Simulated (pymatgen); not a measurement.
# X-ray and neutron powder patterns of FeBiO₃

FeBiO₃, trigonal, space group R3 (No. 146), a = 5.475 Å and c = 13.499 Å (computed by DFT). Both patterns were computed from this one structure by kinematic theory, for Cu Kα radiation (1.5418 Å) and neutrons of 1.909 Å (nuclear scattering alone). The axis Q = 4π sin θ/λ doesn’t depend on the wavelength, so lines of the same planes stand at the same place.

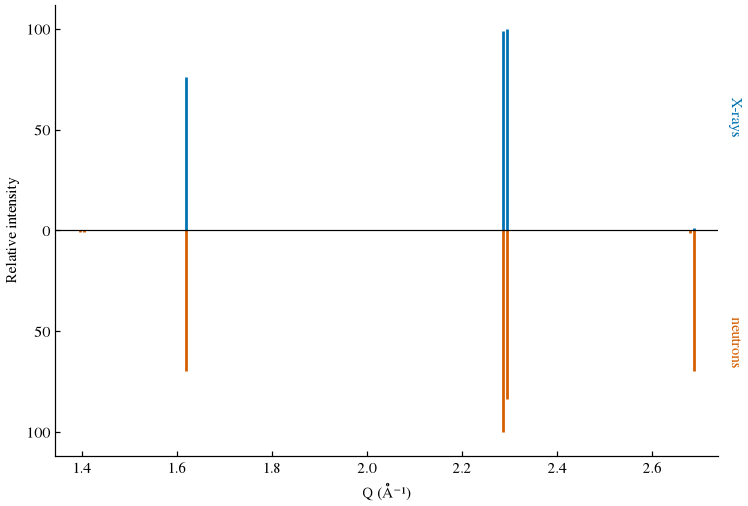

In the range that both cover, (110) (d = 2.737 Å) is the strongest line with X-rays and (104) (d = 2.749 Å) with neutrons. (113) goes from 1 % with X-rays to 70 % with neutrons. X-rays scatter from electrons, so Bi with 83 of them outweighs O with 8, and the atoms' scattering falls off towards high Q. Neutrons scatter from nuclei, without such a fall-off, and with scattering lengths that have nothing to do with the number of electrons: 8.5 fm for Bi, 9.4 fm for Fe and 5.8 fm for O. Both patterns are scaled to their strongest line in the range shown; lines under about 0.5 % are missing. Whether FeBiO₃ takes this structure at room conditions isn't tested here.

What the underlying runs cost (pymatgen, FeBiO3), all on 1 thread of Arm Neoverse V1, shared host:

| run | wall time |
| --- | --- |
| X-ray powder pattern | 1.5 s |
| neutron powder pattern | 1.5 s |
